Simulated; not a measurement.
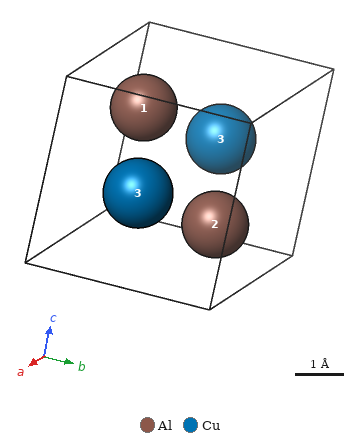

**Figure 1.** The structure as given in the input (spheres-only view of the reduced cell, seen slightly off an axis; atoms are numbered from 1 in the order of the input). An atom can appear more than once, as a periodic image.

**Run report: Al$_{2}$Cu, single-point calculation**

Al$_{2}$Cu (Fm-3m, 3 atoms in the cell), computed with DFT r2SCAN, scalar-relativistic, plane waves, PAW, no spin polarisation.

The structure derives from a Materials Project entry. It belongs to a series of runs on one base structure; here: bulk in the cell of the (0 0 1) plane. Figures and captions count atoms from 1; the log counts them from 0 in places.

Input file
```yaml
crystal:
  lattice:
    - [4.0547150342, 0.0, 0.0]
    - [0.0, 4.0547150342, 0.0]
    - [2.0273575171, -2.0273575171, 2.8669875149]
  atoms:
    - { symbol: Al, position: [0.25, 0.25, 0.5] }
    - { symbol: Al, position: [0.75, 0.75, 0.5] }
    - { symbol: Cu, position: [0.5, 0.5, 0.0] }
basis:
  ecutwfc: 500
kpoints:
  mp_grid: { grid: [9, 9, 12] }
hamiltonian:
  xc: r2scan
scf:
  occupations: { method: gaussian, width: 0.1 }
output:
  forces: true
  stress: true
  eigenvalues: true
```

Machine: 2 threads of Intel Xeon (Sapphire Rapids), 64 GiB of memory available, shared host.

Launched with:
```bash
dft run input.yaml --threads 2 --pin off --max-ram 5120MiB --backend cpu --events-out ev --progress --plain --runs-dir out
```

Output
```
Warning: 32 symmetry operations that the atoms keep within the bar at which the run's group was sought (crystal.symmetry.tolerance 1.0e-5, or twice it) were not taken beside the 16 unitary ones that the detection took (of a slab, those that keep its plane). If the more symmetric cell is meant, write the vectors of crystal.lattice to more decimals, or, with the positions in fractional coordinates, give it by lengths and angles (which lays the cell in the standard orientation, to which the deck's other Cartesian keys then refer), with the lengths that are meant to be equal typed equal, the angles likewise, and each angle that the symmetry fixes typed at its exact value (of a frozen-density pass: in the run whose state it reads). The detection then takes those 32 too, where the atoms keep them as a group. The lattice (crystal.lattice as typed, or as saved on a frozen-density pass laid at its state's geometry) misses each of them by more than the tolerance, the farthest off changing a squared length by the fraction 9.0e-5. The run does not impose them: its cell is that one, or, where this deck is also told that its lattice was moved onto its group, that cell laid onto the operations that were taken. If the cell is strained on purpose, what lies past the tolerance is rightly left out.
Warning: crystal.symmetry: narrowed to the stabiliser of the k-point mesh — unitary ops 16 → 4; excluded 12 operations that carry a point of the 9×9×12 mesh (shift [0, 0, 0]) off the mesh (the run samples exactly the mesh kpoints.mp_grid names, as under crystal.symmetry.detect: false, and its converged state has the mesh's symmetry, not the crystal's; ε∞, the Born charges and the force constants of a linear response (`dielectric:` by the response, `phonons.method: dfpt`) are averaged over those of the crystal's operations that the state keeps within a tolerance, where `mesh_tensors`, `unaveraged_element` or `gamma_mean_max_change_ev_ang2` stands beside them; a row that `dielectric.field_direction` solves alone is averaged likewise, with nothing beside; a Γ-centred mesh of equal divisions is mapped onto itself by every operation and keeps the whole group, as does a half-shifted one under kpoints.further_shifts: images)
Engine: dft, x86_64-unknown-linux-gnu
Pseudopotentials: kind: paw
Pseudopotential: Al, paw, valence charge 3, recommended cutoff 500 eV (meta_gga), Al.paw
Pseudopotential: Cu, paw, valence charge 19, recommended cutoff 500 eV (meta_gga), Cu.paw
Functional definition: r2SCAN
  parameter k0 = 0.174
  parameter k1 = 0.065
  parameter a1 = 4.9479
  exchange = r2scan_x(k0 = k0, k1 = k1, a1 = a1)
  correlation = r2scan_c
Crystal: 3 atoms, lattice volume = 47.135 Å³
Basis set: ecut = 500 eV, 1243 PW (Γ), exchange–correlation on 120×120×120 points (64 copies of the dense FFT grid, shifted against one another)
Bands: 17, of which v1, the nominal top of the filled ones, is band 13 counted from 1 (12 counted from 0)
Symmetry: 4 space group operations
k-points: 275 of 972
Non-local potential: Al, projectors of the file, l = 0: 2, l = 1: 2, l = 2: 1
Non-local potential: Cu, projectors of the file, l = 0: 3, l = 1: 2, l = 2: 3, l = 3: 1
PAW form: soft (Blöchl's): semilocal exchange-correlation on the pseudo side does not see the compensation charge
PAW frozen core: Al, regenerated for the run's functional (the file was generated under x = pbe(κ = 0.804, μ = 0.2195149727645171), c = pbe(β = 0.06672455060314922))
PAW frozen core: Cu, regenerated for the run's functional (the file was generated under x = pbe(κ = 0.804, μ = 0.2195149727645171), c = pbe(β = 0.06672455060314922))
PAW one-centre angular grid: Al, 302 points (default); XC on 160 Gauss nodes
PAW one-centre angular grid: Cu, 590 points (default); XC on 160 Gauss nodes
Initial density: superposition of atomic densities (neutral atoms: chi_scale 0, normalization atom), corrected by the library's trained network
Initial wavefunctions: pseudopotential atomic-orbital guess
Functional: x = r2scan, c = r2scan; τ floored in thin density (d = 2e-4 eV/Å³)
SCF iter   1: F=—  HF=-7712.687682 eV  |F-HF|=—  |Δ(HF+E_count)|=         —  Δρ=2.29e-2  dr2=1.78e-1  dr2_τ=1.13e-2  ethr=1.77e-3  ⟨swp⟩=5.2  Hψ=23960  notcnv=0
preconditioner: auto → Kerker (q_TF=auto, 2.455 Å⁻¹)  [metal: Δε(μ)=0.034 eV  Ē_g=9.144 eV  σ=0.100 eV  W_gap=0.19  n_scr=14 (ndim 8)  ℏωp=22.3 eV  f_vac=0.001  D(μ)=1.20/eV (n_scr^D=8)]
SCF iter   2: F=—  HF=-7712.717864 eV  |F-HF|=—  |Δ(HF+E_count)|=   3.02e-2  Δρ=1.85e-2  dr2=8.12e-2  dr2_τ=8.86e-4  ethr=7.11e-4  ⟨swp⟩=2.0  Hψ=10001  notcnv=0  defer=76
SCF iter   3: F=—  HF=-7712.692900 eV  |F-HF|=—  |Δ(HF+E_count)|=   2.50e-2  Δρ=4.39e-3  dr2=1.18e-2  dr2_τ=2.82e-5  ethr=3.25e-4  ⟨swp⟩=2.0  Hψ=7772  notcnv=0  defer=76
SCF iter   4: F=—  HF=-7712.689912 eV  |F-HF|=—  |Δ(HF+E_count)|=   2.99e-3  Δρ=1.42e-3  dr2=5.92e-4  dr2_τ=8.45e-6  ethr=4.73e-5  ⟨swp⟩=1.0  Hψ=6878  notcnv=0  defer=76
SCF iter   5: F=—  HF=-7712.690033 eV  |F-HF|=—  |Δ(HF+E_count)|=   1.22e-4  Δρ=5.56e-4  dr2=1.67e-4  dr2_τ=8.34e-7  ethr=2.37e-6  ⟨swp⟩=2.0  Hψ=6163  notcnv=0  defer=76
SCF iter   6: F=—  HF=-7712.690017 eV  |F-HF|=—  |Δ(HF+E_count)|=   1.68e-5  Δρ=2.45e-4  dr2=3.50e-5  dr2_τ=1.04e-7  ethr=6.69e-7  ⟨swp⟩=2.0  Hψ=6961  notcnv=0  defer=76
SCF iter   7: F=—  HF=-7712.690013 eV  |F-HF|=—  |Δ(HF+E_count)|=   3.98e-6  Δρ=7.69e-5  dr2=3.69e-6  dr2_τ=1.01e-8  ethr=1.40e-7  ⟨swp⟩=1.0  Hψ=4632  notcnv=0  defer=76
SCF iter   8: F=—  HF=-7712.690012 eV  |F-HF|=—  |Δ(HF+E_count)|=   1.26e-7  Δρ=1.58e-5  dr2=1.91e-7  dr2_τ=7.17e-10  ethr=1.48e-8  ⟨swp⟩=2.0  Hψ=6621  notcnv=0  defer=76
SCF iter   9: F=-7712.690013 eV  HF=-7712.690013 eV  |F-HF|=2.62e-9  |Δ(HF+E_count)|=   2.79e-8  Δρ=2.99e-6  dr2=5.49e-9  dr2_τ=4.33e-11  ethr=4.00e-10  ⟨swp⟩=4.9  Hψ=16236  notcnv=0
SCF 1 converged in 9 iterations: F = -7712.690013 eV  dr2 = 5.49e-9
  greatest PAW one-centre occupation: 1.000 electrons in one spin orbital (limit 2), on the Cu atom at site 2 (counted from 0), in its partial waves of l = 0
```

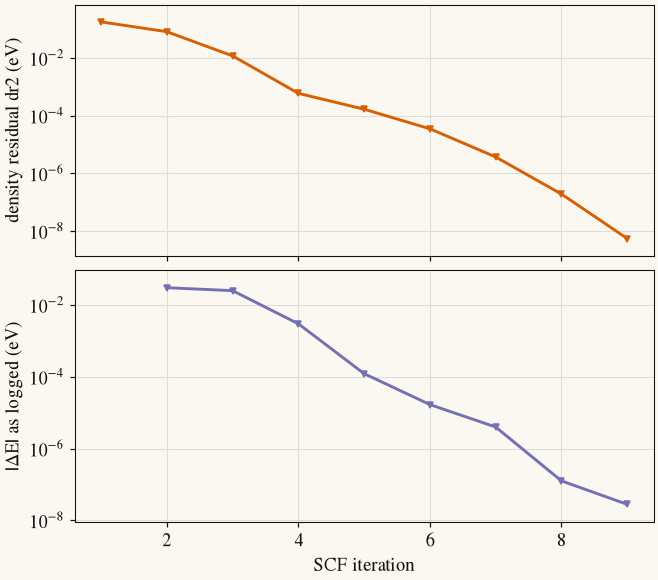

**Figure 2.** Convergence of the self-consistent field: density residual dr2 and size of the energy change against the SCF iteration. The residual falls at every step.

```
SCF converged after 9 iterations
Free energy (F): -7712.690013 eV
Harris-Foulkes:  -7712.690013 eV  (|F-HF|=2.62e-9)
Internal energy: -7712.684019 eV  (E = F + TS)
E sigma→0 (E₀):  -7712.687016 eV
Entropy (-TS):   -0.005994 eV (-1.998 meV/atom)
Fermi energy:    9.304723 eV
--- Per-component energies (eV) ---
  E_band       = -517.903219
  E_kinetic    = 346.484269
  E_local      = -5896.291138  (includes V_loc(G=0)·N_el)
  E_nonlocal   = 404.474667
  E_hartree    = 2643.947909
  E_xc         = -158.845597
  E_vxc        = -190.052737  (∫ρ·V_xc dr)
  E_paw        = -2616.009740  (= ΣΔE_a)
  E_vpaw       = -482.551730  (= ΣTr[D̂ρ^β])
  E_aug_tail   = 0.000146  (compensation charges beyond the density's cutoff)
  E_vtau       = 12.143909  (kinetic-family band-sum trace: ∫τ·v_τ [+ j·A + Jᵃ·Aᵃ] dr)
  E_ewald      = -2436.023210
  E_core_change = -0.421324  (= ΣΔE_core)
  E_smearing   = -0.005994  (= −TS)
  E_closure    = -0.000000  (closes the sum)
  Σ components = -7712.690013   (vs F -7712.690013, Δ=0.00e0)
--- Forces (eV/Å), atoms counted from 1 ---
  atom   1  Al     0.00906916     0.00906916     0.00000000
  atom   2  Al    -0.00906916    -0.00906916     0.00000000
  atom   3  Cu     0.00000000     0.00000000     0.00000000
  max |Σ_I F_I| component: 1.73e-18 eV/Å
--- Stress (GPa, compression-positive) ---
        0.226427       0.125650       0.222131
        0.125650       0.226427      -0.222131
        0.222131      -0.222131      -0.332551
  P = ⅓ Tr σ = 0.0401 GPa (0.401 kbar)
--- Band table (eV; the first three rows and the last of 275) ---
  k-point 0: bands = ["-108.4375", "-64.2290", "-64.2251", "-64.2247", "-1.4949", "4.6024", "4.6028", "4.6051", "5.1775", "5.1797", "12.3338", "12.3346", "12.3359", "12.4704", "12.4704", "12.4715", "14.4546"]
  k-point 1: bands = ["-108.4375", "-64.2290", "-64.2251", "-64.2247", "-1.3628", "4.5663", "4.6230", "4.6233", "5.1535", "5.1913", "10.9799", "10.9802", "11.8386", "11.9785", "14.0083", "14.0086", "14.9149"]
  k-point 2: bands = ["-108.4375", "-64.2290", "-64.2251", "-64.2247", "-0.9678", "4.4613", "4.6851", "4.6854", "5.0817", "5.2233", "9.7557", "9.7560", "10.5516", "11.2412", "13.2339", "15.7334", "15.7336"]
  k-point 274: bands = ["-108.4375", "-64.2291", "-64.2253", "-64.2247", "2.9257", "3.1856", "3.9874", "5.1509", "5.1885", "5.3070", "5.3736", "6.8222", "7.2162", "10.2684", "11.4823", "18.1284", "20.4831"]
```

Key numbers

| quantity | value |
| --- | --- |
| outcome | converged |
| space group (tolerance 0.01 Å) | Fm-3m (225) |
| electrons treated | 25 |
| free energy | −7712.6900 eV |
| Fermi energy | 9.305 eV |
| gap on the k-point mesh | none (metallic) |
| pressure | 0.04 GPa |
| largest force (length of the vector) | 0.013 eV/Å |
| wall time | 9.9 s (CPU time 19 s) |
| peak memory | 0.68 GiB |

Warnings of the run: near-symmetries of the structure were not used; the k-point mesh lowers the symmetry that the run can use.
